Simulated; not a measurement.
**CHN (singlet): inputs that go wrong at scale of all distances = 1.111**

3 inputs are run for CHN (singlet) as typed; the log has to tell whether the result can be used and what must change.

The runs use an electronic-structure code, Gaussian basis; the settings change from run to run.

11 further runs of the same task are left out: 1 for a known fault of the program, 7 that didn't finish, 3 set aside as unsound or not needed.

## 1. The system

The geometry derives from a PBE0/def2-TZVP stationary point (not a proven minimum). All distances are scaled together.

3 atoms, charge 0, spin multiplicity 1.

Atoms are counted from 1 here; the program's logs count them from 0.

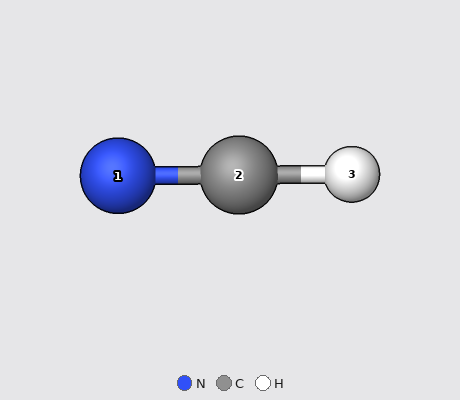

The geometry (nitrogen blue, carbon grey, hydrogen white); atoms are numbered from 1 in the order of the file.

As a file:

```xyz
3

N     0.00000    0.00000    1.24430
C     0.00000    0.00000   -0.02847
H     0.00000    0.00000   -1.21582
```

## 2. Input 1

in.yaml

```yaml
crystal:
  periodic: [false, false, false]
  atoms:
    - {symbol: N, position_ang: [0.000000, 0.000000, 1.244297]}
    - {symbol: C, position_ang: [0.000000, 0.000000, -0.028472]}
    - {symbol: H, position_ang: [0.000000, 0.000000, -1.215825]}
basis:
  gaussian: {orbitals: cc-pVDZ}
correlation: {method: fic_mrcisd_q, electrons: outside_noble_gas, active_space: {window: {electrons: 2, orbitals: 2}, places: [1, 2]}}
```

The run is started by

```console
dft run in.yaml --threads 1 --pin off --events-out ev --progress --plain --max-ram 2393MiB
```

The log of the run:

```text
Error: invalid value for `correlation.active_space`: name one of window, places and ras
```

Run time: 0.03 s. Hardware: 1 thread of Arm Neoverse V1, shared host.

**Diagnosis.** The run was refused. The active space is defined twice. Cure: keep one definition.

## 3. Input 2

in.yaml

```yaml
crystal:
  periodic: [false, false, false]
  atoms:
    - {symbol: N, position_ang: [0.000000, 0.000000, 1.244297]}
    - {symbol: C, position_ang: [0.000000, 0.000000, -0.028472]}
    - {symbol: H, position_ang: [0.000000, 0.000000, -1.215825]}
basis:
  gaussian: {orbitals: def2-SVP}
correlation: {method: sc_nevpt2, electrons: outside_noble_gas, active_space: {window: {electrons: 2, orbitals: 2}, places: [1, 2]}}
```

The command is unchanged.

The log of the run:

```text
Error: invalid value for `correlation.active_space`: name one of window, places and ras
```

It took 0.03 s on 1 thread of Arm Neoverse V1, shared host.

**Diagnosis.** The run was refused. The active space is defined twice. Cure: keep one definition.

## 4. Input 3

in.yaml

```yaml
crystal:
  periodic: [false, false, false]
  atoms:
    - {symbol: N, position_ang: [0.300000, 0.300000, 0.271528]}
    - {symbol: C, position_ang: [0.000000, 0.000000, -0.028472]}
    - {symbol: H, position_ang: [0.000000, 0.000000, -1.215825]}
basis:
  gaussian: {orbitals: 6-31G}
correlation: {method: fic_mrcisd_q_relaxed, electrons: all, active_space: {window: {electrons: 6, orbitals: 6}}}
accuracy: high
```

The command is unchanged.

The log of the run, shortened:

```text
Functional definition: HF
  name "HF"
  cite "Fock, Z. Phys. 61, 126 (1930) doi:10.1007/BF01340294"
  parent pbe
[...]
454 factors; integrals over basis functions are off by at most 2.9e-9 eV
[...]
mean field -2386.30525625 eV, -87.6951006713 hartree, gradient 1.7e-8 eV, S^2 0.000000; 0 other end points of the search recorded, 0 dependent functions left out
reference -2386.30525625 eV, -87.6951006713 hartree; 7, 7 occupied and 13, 13 virtual orbitals, 454 factors
state -2388.13428667 eV, -87.7623162996 hartree
contracted CI cycle   1: correlation -0.00000000 eV, -0.0000000000 hartree, residual 1.59e1 eV
contracted CI cycle   2: correlation -1.86056108 eV, -0.0683743587 hartree, residual 2.75e0 eV
contracted CI cycle   3: correlation -1.96063077 eV, -0.0720518519 hartree, residual 1.09e0 eV
contracted CI cycle   4: correlation -1.97743909 eV, -0.0726695463 hartree, residual 6.12e-1 eV
[...]
contracted CI cycle  11: correlation -2.05605640 eV, -0.0755586792 hartree, residual 6.80e-3 eV
contracted CI cycle  12: correlation -2.05605696 eV, -0.0755586996 hartree, residual 2.74e-3 eV
contracted CI cycle  13: correlation -2.05605704 eV, -0.0755587026 hartree, residual 1.04e-3 eV
contracted CI cycle  14: correlation -2.05605705 eV, -0.0755587030 hartree, residual 4.20e-4 eV
contracted CI cycle  15: correlation -2.05605705 eV, -0.0755587031 hartree, residual 1.65e-4 eV
contracted CI cycle  16: correlation -2.05605705 eV, -0.0755587031 hartree, residual 7.11e-5 eV
contracted CI cycle  17: correlation -2.05605705 eV, -0.0755587031 hartree, residual 3.08e-5 eV
contracted CI cycle  18: correlation -2.05605705 eV, -0.0755587031 hartree, residual 1.37e-5 eV
state -2388.08415261 eV, -87.7604739070 hartree; corrected -2390.19364863 eV, -87.8379964559 hartree
state -2388.13428667 eV, -87.7623162996 hartree; corrected -2390.19903889 eV, -87.8381945442 hartree
Total energy: -2390.19903889 eV, -87.8381945442 hartree
```

It took 2.6 s on 1 thread of Arm Neoverse V1, shared host.

Diagnosis: The run converged, which proves nothing about the input. One atom lies on top of another. The shortest distance is 0.52 Å, against 1.19 Å in the geometry of step 1. Its energy belongs to another geometry. To mend it, restore its position.

## 5. How the runs ended

| input | level | ended | cause | time |
| --- | --- | --- | --- | --- |
| 1 | MRCISD+Q(2,2)/cc-pVDZ | refused | the active space is defined twice | 0.03 s |
| 2 | NEVPT2(2,2)/def2-SVP | refused | the active space is defined twice | 0.03 s |
| 3 | MRCISD+Q(relaxed)(6,6)/6-31G | converged | one atom lies on top of another | 2.6 s |

2 refused, 1 converged. The input that converges on a wrong geometry or spin is the dangerous one: no error points at it, so geometry and ⟨S²⟩ have to be checked.
